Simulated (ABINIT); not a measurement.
# BP (P6_3mc): G0W0 in ABINIT against the plane-wave cutoff, part 2 of 2

How does the gap of BP (P6_3mc) converge in the plane-wave cutoff?

ABINIT 10.8.3; LDA and many-body steps on it, plane waves. Known limits of the many-body steps: not at the basis limit; coarse k mesh.

So far. Step 5 (Empty states on the mesh, 3×3×2 mesh, 38 bands): On this mesh the gap is 0.925 eV. Step 6 (Screening, 3×3×2 mesh, 34 bands, screening to 106.1 eV): Local fields lower ε∞ by 10 %. On a Γ-centred mesh this coarse the value itself is usually too large, while a short band sum pulls it down.

### Step 8. Screening, 3×3×2 mesh, 34 bands, screening to 106.1 eV

This step: RPA screening on LDA, plane waves, norm-conserving pseudopotentials.

run.abi

```
acell 3*1.0 Angstrom
rprim 
  3.188315636131 0.000000000018 0.000000000000
  -1.594157818081 2.761162336164 0.000000000000
  0.000000000000 0.000000000000 5.290073530000
ntypat 2
znucl 5 15
natom 4
typat 1 1 2 2
xred 
  0.666666666667 0.333333333333 0.500407340000
  0.333333333333 0.666666666667 0.000407340000
  0.666666666667 0.333333333333 0.874592660000
  0.333333333333 0.666666666667 0.374592660000
pp_dirpath "pseudos"
pseudos "B.upf, P.upf"
ecut 27
ngkpt 3 3 2
nshiftk 1
shiftk 0 0 0
kptopt 1
chksymbreak 0
istwfk *1
occopt 1
irdwfk 1
optdriver 3
nband 34
ecuteps 3.9
inclvkb 2
awtr 1
symchi 1
indata_prefix "in"
outdata_prefix "out"
tmpdata_prefix "tmp"
```

On the command line:

```
OMP_NUM_THREADS=1 mpirun -n 4 abinit run.abi > log
```

Numbers of over 12 decimals in the logs are rounded to 6 here.

What it wrote:

```text
.Version 10.8.3 of ABINIT. v10.8.2 released Aug 2026.

 Symmetries : space group P6_3 m c (#186); Bravais hP (primitive hexag.)
[... echo of the input left out ...]
== DATASET  1 ==================================================================
-   mpi_nproc: 4, omp_nthreads: 1 (-1 if OMP is not activated)

--- !DatasetInfo
iteration_state: {dtset: 1, }
dimensions: {natom: 4, nkpt: 6, mband: 34, nsppol: 1, nspinor: 1, nspden: 1, mpw: 2118, }
cutoff_energies: {ecut:  27.0, pawecutdg:  -1.0, }
electrons: {nelect:   1.60000000E+01, charge:   0.00000000E+00, occopt:   1.00000000E+00, tsmear:   1.00000000E-02, }

 SCREENING: Calculation of the susceptibility and dielectric matrices

 Based on a program developped by R.W. Godby, V. Olevano, G. Onida, and L. Reining.
 Incorporated in ABINIT by V. Olevano, G.-M. Rignanese, and M. Torrent.
.Using double precision arithmetic ; gwpc =  8

[... cell and pseudopotentials left out ...]
--------------------------------------------------------------------------------

 ==== K-mesh for the wavefunctions ====
 Number of points in the irreducible wedge :     6
[... list of points left out ...]
 Together with 12 symmetry operations and time-reversal symmetry
 yields    18 points in the full Brillouin Zone.

 ==== Q-mesh for the screening function ====
 Number of points in the irreducible wedge :     6
[... list of points left out ...]
 Together with 12 symmetry operations and time-reversal symmetry
 yields    18 points in the full Brillouin Zone.

 setmesh: FFT mesh size selected  =    18x   18x   36
          total number of points  =        11664

 vcoul_init : cutoff-mode = AUXILIARY_FUNCTION
 q-points for optical limit:   1
     1)      0.000010    0.000020    0.000030

- screening: taking advantage of time-reversal symmetry
- Maximum band index for partially occupied states nbvw = 8
- Remaining bands to be divided among processors   nbcw = 26
- Number of bands treated by each node ~6

 Number of electrons calculated from density =   16.0000; Expected =   16.0000
 average of density, n =  0.050911
 r_s =    1.6738
 omega_plasma =   21.7651 [eV]

 calculating chi0 at frequencies [eV] :
  1    0.000000E+00    0.000000E+00
  2    0.000000E+00    2.176506E+01

--------------------------------------------------------------------------------
  q-point number  1        q = ( 0.000000, 0.000000, 0.000000) [r.l.u.]
--------------------------------------------------------------------------------
[... chi0 elements left out ...]
 For q-point:  0.000010 0.000020 0.000030
  dielectric constant =  12.9095
  dielectric constant without local fields =  14.2971

  Average fulfillment of the sum rule on Im[epsilon] for q-point    1 :     52.57  [%]
[... wings left out ...]
  q-point number  2        q = ( 0.333333, 0.000000, 0.000000) [r.l.u.]
--------------------------------------------------------------------------------
[... chi0 elements left out ...]
  Average fulfillment of the sum rule on Im[epsilon] for q-point    2 :     64.02  [%]

 [... 4 further q-points ...]
```

It took 2.8 s on 4 MPI ranks of Arm Neoverse V2, shared host; peak memory 0.08 GiB; 11 s of CPU time.

Numbers from this step:

- ε∞ with local fields, on this mesh, along the program's q direction: 12.91
- the same without local fields: 14.30
- plasma frequency: 21.77 eV
- plane waves in the screening matrix: 123

### Step 9. 27 Ha

The self-energy is evaluated for the states that the input lists, and the levels follow from it, in one-shot runs by the linearised quasiparticle equation.

This step: G0W0 on LDA, plane waves, norm-conserving pseudopotentials.

Changes to run.abi since step 8:

```diff
@@ -25,8 +25,17 @@
 irdwfk 1
-optdriver 3
+optdriver 4
 nband 34
+gwcalctyp 0
+ecutsigx 27
+symsigma 1
+nkptgw 2
+kptgw 
+  0.0000000000 0.0000000000 0.0000000000
+  0.3333333333 0.3333333333 0.0000000000
+bdgw 
+  7 10
+  6 11
 ecuteps 3.9
-inclvkb 2
-awtr 1
-symchi 1
+irdscr 1
+ppmodel 1
 indata_prefix "in"
```

What it wrote:

```text
.Version 10.8.3 of ABINIT. v10.8.2 released Aug 2026.

 Symmetries : space group P6_3 m c (#186); Bravais hP (primitive hexag.)
[... echo of the input left out ...]
== DATASET  1 ==================================================================
-   mpi_nproc: 4, omp_nthreads: 1 (-1 if OMP is not activated)

--- !DatasetInfo
iteration_state: {dtset: 1, }
dimensions: {natom: 4, nkpt: 6, mband: 34, nsppol: 1, nspinor: 1, nspden: 1, mpw: 2118, }
cutoff_energies: {ecut:  27.0, pawecutdg:  -1.0, }
electrons: {nelect:   1.60000000E+01, charge:   0.00000000E+00, occopt:   1.00000000E+00, tsmear:   1.00000000E-02, }

 SIGMA: Calculation of the GW corrections

 Based on a program developped by R.W. Godby, V. Olevano, G. Onida, and L. Reining.
 Incorporated in ABINIT by V. Olevano, G.-M. Rignanese, and M. Torrent.
.Using double precision arithmetic ; gwpc =  8

[... cell and pseudopotentials left out ...]
--------------------------------------------------------------------------------

 ==== K-mesh for the wavefunctions ====
 Number of points in the irreducible wedge :     6
[... list of points left out ...]
 Together with 12 symmetry operations and time-reversal symmetry
 yields    18 points in the full Brillouin Zone.

 ==== Q-mesh for screening function ====
 Number of points in the irreducible wedge :     6
[... list of points left out ...]
 Together with 12 symmetry operations and time-reversal symmetry
 yields    18 points in the full Brillouin Zone.

 vcoul_init : cutoff-mode = AUXILIARY_FUNCTION
 q-points for optical limit:   1
     1)      0.000010    0.000020    0.000030
 setmesh: FFT mesh size selected  =    25x   25x   48
          total number of points  =        30000

 Number of electrons calculated from density =   16.0000; Expected =   16.0000
[...]
number of omega for Sigma on real axis              0
 max omega for Sigma on real axis  [eV]           0.00
 zcut for avoiding poles [eV]                     0.10

 EPSILON^-1 parameters (SCR file):
 dimension of the eps^-1 matrix on file            123
 dimension of the eps^-1 matrix used               123
 number of plane-waves for wavefunctions          2081
 number of bands                                    34
 number of q-points in IBZ                           6
 number of frequencies                               2
 number of real frequencies                          1
 number of imag frequencies                          1

 matrix elements of self-energy operator (all in [eV])

 Perturbative Calculation

--- !SelfEnergy_ee
iteration_state: {dtset: 1, }
kpoint     : [   0.000,    0.000,    0.000, ]
spin       : 1
KS_gap     :    2.727
QP_gap     :    3.566
Delta_QP_KS:    0.839
data: !SigmaeeData |
     Band     E0 <VxcDFT>   SigX SigC(E0)      Z dSigC/dE  Sig(E)    E-E0       E
        7   7.610 -13.384 -15.356   2.332   0.801  -0.249 -13.096   0.289   7.898
        8   7.610 -13.384 -15.356   2.332   0.801  -0.249 -13.096   0.289   7.898
        9  10.336 -11.840  -6.799  -3.640   0.805  -0.242 -10.712   1.128  11.464
[...]
--- !SelfEnergy_ee
iteration_state: {dtset: 1, }
kpoint     : [   0.333,    0.333,    0.000, ]
spin       : 1
KS_gap     :    5.738
QP_gap     :    6.696
Delta_QP_KS:    0.958
data: !SigmaeeData |
     Band     E0 <VxcDFT>   SigX SigC(E0)      Z dSigC/dE  Sig(E)    E-E0       E
[...]
10  14.884 -12.469  -5.828  -4.807   0.782  -0.278 -11.034   1.434  16.318
       11  14.884 -12.469  -5.828  -4.807   0.782  -0.278 -11.034   1.434  16.318

== END DATASET(S) ==============================================================
================================================================================

 -outvars: echo values of variables after computation  --------
           etotal      0.0000000000E+00
            nband          34
             nkpt           6
          spgroup         186
 [... the other variables as echoed above ...]

 Calculation completed.
```

The job ended after 2.4 s (4 MPI ranks; peak memory 0.08 GiB).

Numbers from this step:

```yaml
g0w0_gap_on_the_points_computed: 1.601 eV
starting_gap_on_the_mesh: 0.9206 eV
k_of_the_valence_top: 0, 0, 0
k_of_the_conduction_bottom: 0.3333, 0.3333, 0
z_at_the_valence_top: 0.801
z_at_the_conduction_bottom: 0.821
least_direct_g0w0_gap_on_the_computed_points: 3.566 eV
```

The gap on the mesh goes from 0.92 eV to 1.60 eV, a correction of +0.68 eV.

### Step 10. Screening, 3×3×2 mesh, 34 bands, screening to 106.1 eV

This step: RPA screening on LDA, plane waves, norm-conserving pseudopotentials.

Changes to run.abi since step 9:

```diff
@@ -16,3 +16,3 @@
 pseudos "B.upf, P.upf"
-ecut 27
+ecut 34
 ngkpt 3 3 2
@@ -25,17 +25,8 @@
 irdwfk 1
-optdriver 4
+optdriver 3
 nband 34
-gwcalctyp 0
-ecutsigx 27
-symsigma 1
-nkptgw 2
-kptgw 
-  0.0000000000 0.0000000000 0.0000000000
-  0.3333333333 0.3333333333 0.0000000000
-bdgw 
-  7 10
-  6 11
 ecuteps 3.9
-irdscr 1
-ppmodel 1
+inclvkb 2
+awtr 1
+symchi 1
 indata_prefix "in"
```

What it wrote:

```text
.Version 10.8.3 of ABINIT. v10.8.2 released Aug 2026.

 Symmetries : space group P6_3 m c (#186); Bravais hP (primitive hexag.)
[... echo of the input left out ...]
== DATASET  1 ==================================================================
-   mpi_nproc: 4, omp_nthreads: 1 (-1 if OMP is not activated)

--- !DatasetInfo
iteration_state: {dtset: 1, }
dimensions: {natom: 4, nkpt: 6, mband: 34, nsppol: 1, nspinor: 1, nspden: 1, mpw: 2994, }
cutoff_energies: {ecut:  34.0, pawecutdg:  -1.0, }
[...]
--------------------------------------------------------------------------------
[... chi0 elements left out ...]
 For q-point:  0.000010 0.000020 0.000030
  dielectric constant =  12.8906
  dielectric constant without local fields =  14.2754

  Average fulfillment of the sum rule on Im[epsilon] for q-point    1 :     52.56  [%]
[... wings left out ...]
  q-point number  2        q = ( 0.333333, 0.000000, 0.000000) [r.l.u.]
--------------------------------------------------------------------------------
[... chi0 elements left out ...]
  Average fulfillment of the sum rule on Im[epsilon] for q-point    2 :     64.01  [%]

 [... 4 further q-points ...]
```

Wall time 3.2 s (4 MPI ranks); peak memory 0.36 GiB.

Numbers from this step:

* ε∞ with local fields, on this mesh, along the program's q direction: 12.89
* the same without local fields: 14.28
* plasma frequency: 21.77 eV
* plane waves in the screening matrix: 123

### Step 11. 34 Ha

This step: G0W0 on LDA, plane waves, norm-conserving pseudopotentials.

Changes to run.abi since step 10:

```diff
@@ -25,8 +25,17 @@
 irdwfk 1
-optdriver 3
+optdriver 4
 nband 34
+gwcalctyp 0
+ecutsigx 34
+symsigma 1
+nkptgw 2
+kptgw 
+  0.0000000000 0.0000000000 0.0000000000
+  0.3333333333 0.3333333333 0.0000000000
+bdgw 
+  7 10
+  6 11
 ecuteps 3.9
-inclvkb 2
-awtr 1
-symchi 1
+irdscr 1
+ppmodel 1
 indata_prefix "in"
```

What it wrote:

```text
.Version 10.8.3 of ABINIT. v10.8.2 released Aug 2026.

 Symmetries : space group P6_3 m c (#186); Bravais hP (primitive hexag.)
[... echo of the input left out ...]
== DATASET  1 ==================================================================
-   mpi_nproc: 4, omp_nthreads: 1 (-1 if OMP is not activated)

--- !DatasetInfo
iteration_state: {dtset: 1, }
dimensions: {natom: 4, nkpt: 6, mband: 34, nsppol: 1, nspinor: 1, nspden: 1, mpw: 2994, }
cutoff_energies: {ecut:  34.0, pawecutdg:  -1.0, }
[...]
Band     E0 <VxcDFT>   SigX SigC(E0)      Z dSigC/dE  Sig(E)    E-E0       E
[...]
10  14.875 -12.471  -5.829  -4.802   0.784  -0.276 -11.029   1.442  16.317
       11  14.875 -12.471  -5.829  -4.802   0.784  -0.276 -11.029   1.442  16.317

== END DATASET(S) ==============================================================
================================================================================

 -outvars: echo values of variables after computation  --------
           etotal      0.0000000000E+00
            nband          34
             nkpt           6
          spgroup         186
 [... the other variables as echoed above ...]

 Calculation completed.
```

It took 2.6 s on 4 MPI ranks; peak memory 0.09 GiB.

Numbers from this step:

* G0W0 gap on the points computed: 1.604 eV
* starting gap on the mesh: 0.9250 eV
* k of the valence top: 0, 0, 0
* k of the conduction bottom: 0.3333, 0.3333, 0
* least direct G0W0 gap on the computed points: 3.567 eV

Against the run before, the gap moves by +0.003 eV.

### Step 12. Screening, 3×3×2 mesh, 34 bands, screening to 106.1 eV

This step: RPA screening on LDA, plane waves, norm-conserving pseudopotentials.

Changes to run.abi since step 11:

```diff
@@ -16,3 +16,3 @@
 pseudos "B.upf, P.upf"
-ecut 34
+ecut 42
 ngkpt 3 3 2
@@ -25,17 +25,8 @@
 irdwfk 1
-optdriver 4
+optdriver 3
 nband 34
-gwcalctyp 0
-ecutsigx 34
-symsigma 1
-nkptgw 2
-kptgw 
-  0.0000000000 0.0000000000 0.0000000000
-  0.3333333333 0.3333333333 0.0000000000
-bdgw 
-  7 10
-  6 11
 ecuteps 3.9
-irdscr 1
-ppmodel 1
+inclvkb 2
+awtr 1
+symchi 1
 indata_prefix "in"
```

What it wrote:

```text
.Version 10.8.3 of ABINIT. v10.8.2 released Aug 2026.

 Symmetries : space group P6_3 m c (#186); Bravais hP (primitive hexag.)
[... echo of the input left out ...]
== DATASET  1 ==================================================================
-   mpi_nproc: 4, omp_nthreads: 1 (-1 if OMP is not activated)

--- !DatasetInfo
iteration_state: {dtset: 1, }
dimensions: {natom: 4, nkpt: 6, mband: 34, nsppol: 1, nspinor: 1, nspden: 1, mpw: 4101, }
cutoff_energies: {ecut:  42.0, pawecutdg:  -1.0, }
[...]
--------------------------------------------------------------------------------
[... chi0 elements left out ...]
 For q-point:  0.000010 0.000020 0.000030
  dielectric constant =  12.8883
  dielectric constant without local fields =  14.2729

  Average fulfillment of the sum rule on Im[epsilon] for q-point    1 :     52.56  [%]
[... wings left out ...]
  q-point number  2        q = ( 0.333333, 0.000000, 0.000000) [r.l.u.]
--------------------------------------------------------------------------------
[... chi0 elements left out ...]
  Average fulfillment of the sum rule on Im[epsilon] for q-point    2 :     64.01  [%]

 [... 4 further q-points ...]
```

Run time: 3.4 s. Hardware: 4 MPI ranks; peak memory 0.46 GiB.

This step gave:

```
ε∞ with local fields, on this mesh, along the program's q direction : 12.89
the same without local fields                                       : 14.27
plasma frequency                                                    : 21.77 eV
plane waves in the screening matrix                                 : 123
```

### Step 13. 42 Ha

This step: G0W0 on LDA, plane waves, norm-conserving pseudopotentials.

Changes to run.abi since step 12:

```diff
@@ -25,8 +25,17 @@
 irdwfk 1
-optdriver 3
+optdriver 4
 nband 34
+gwcalctyp 0
+ecutsigx 42
+symsigma 1
+nkptgw 2
+kptgw 
+  0.0000000000 0.0000000000 0.0000000000
+  0.3333333333 0.3333333333 0.0000000000
+bdgw 
+  7 10
+  6 11
 ecuteps 3.9
-inclvkb 2
-awtr 1
-symchi 1
+irdscr 1
+ppmodel 1
 indata_prefix "in"
```

What it wrote:

```text
.Version 10.8.3 of ABINIT. v10.8.2 released Aug 2026.

 Symmetries : space group P6_3 m c (#186); Bravais hP (primitive hexag.)
[... echo of the input left out ...]
== DATASET  1 ==================================================================
-   mpi_nproc: 4, omp_nthreads: 1 (-1 if OMP is not activated)

--- !DatasetInfo
iteration_state: {dtset: 1, }
dimensions: {natom: 4, nkpt: 6, mband: 34, nsppol: 1, nspinor: 1, nspden: 1, mpw: 4101, }
cutoff_energies: {ecut:  42.0, pawecutdg:  -1.0, }
[...]
Band     E0 <VxcDFT>   SigX SigC(E0)      Z dSigC/dE  Sig(E)    E-E0       E
[...]
10  14.874 -12.471  -5.829  -4.809   0.783  -0.277 -11.035   1.436  16.310
       11  14.874 -12.471  -5.829  -4.809   0.783  -0.277 -11.035   1.436  16.310

== END DATASET(S) ==============================================================
================================================================================

 -outvars: echo values of variables after computation  --------
           etotal      0.0000000000E+00
            nband          34
             nkpt           6
          spgroup         186
 [... the other variables as echoed above ...]

 Calculation completed.
```

Elapsed: 2.7 s, on 4 MPI ranks; peak memory 0.12 GiB.

This step gave:

```yaml
g0w0_gap_on_the_points_computed: 1.605 eV
starting_gap_on_the_mesh: 0.9255 eV
k_of_the_valence_top: 0, 0, 0
k_of_the_conduction_bottom: 0.3333, 0.3333, 0
least_direct_g0w0_gap_on_the_computed_points: 3.567 eV
```

Against the run before, the gap moves by +0.001 eV.

### Step 14. Side by side

Times are wall times on 4 MPI ranks of Arm Neoverse V2, shared host. The host was busy with other work, so they are no guide to cost. A run's time includes the screening step that it read.

```tsv
run	mesh	bands	screening cutoff (eV)	DFT gap (eV)	gap on the mesh (eV)	direct (eV)	ε∞ used	time
20 Ha	3×3×2	34	106.1	0.905	1.586	3.559	13.00	4.8 s
27 Ha	3×3×2	34	106.1	0.921	1.601	3.566	12.91	5.3 s
34 Ha	3×3×2	34	106.1	0.925	1.604	3.567	12.89	5.8 s
42 Ha	3×3×2	34	106.1	0.925	1.605	3.567	12.89	6.2 s
```

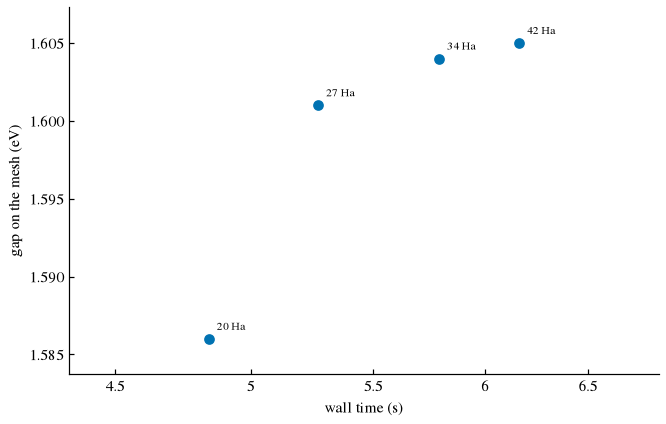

Result against wall time.

### Step 15. What came out

```yaml
20_ha: 1.586 eV
27_ha: 1.601 eV
34_ha: 1.604 eV
42_ha: 1.605 eV
known_limits: not at the basis limit; coarse k mesh
```

In words: The setting moved: plane-wave cutoff. From 20 Ha to 42 Ha the gap moves by +0.02 eV. It holds to 0.03 eV from 20 Ha on. Bands and screening cutoff are coupled, so a series along one setting does not show full convergence. Bands and cutoff are finite, so the gap is not at the basis limit. The miss can reach some tenths of an eV and take either sign; the mesh is an error of its own. In the G0W0 runs levels were corrected at 2 k points alone, so a gap called «on the mesh» is the least over those, and an edge elsewhere would be missed. The 3×3×2 mesh is coarse for this cell, which bears on the long-range parts of exchange and screening.

[Paths, hosts, dates, memory and timing lines, banners, echoed tables and standing remarks are left out of the program output.]

[Logs are printed without paths, hosts, clocks, repeated set-up lines and the standing remarks that a program may print on its own settings, such as how far it seeks lower states.]

[Runs of the session that timed out or met a known fault of the program may be left out.]

[Hosts, paths, dates, database ids (printed as entryN), source tags and the programs' standing remarks are cut or masked in the printed files.]

[G0W0 gaps are taken among the corrected bands and points alone; a level outside them can change the order at an edge.]

[Where the unnamed code stands beside ABINIT at settings called matched, ABINIT's density can come from a denser mesh and the files from another edition; pairs whose starting gaps differed by over 0.03 eV were left out, so agreement reads better than it is.]
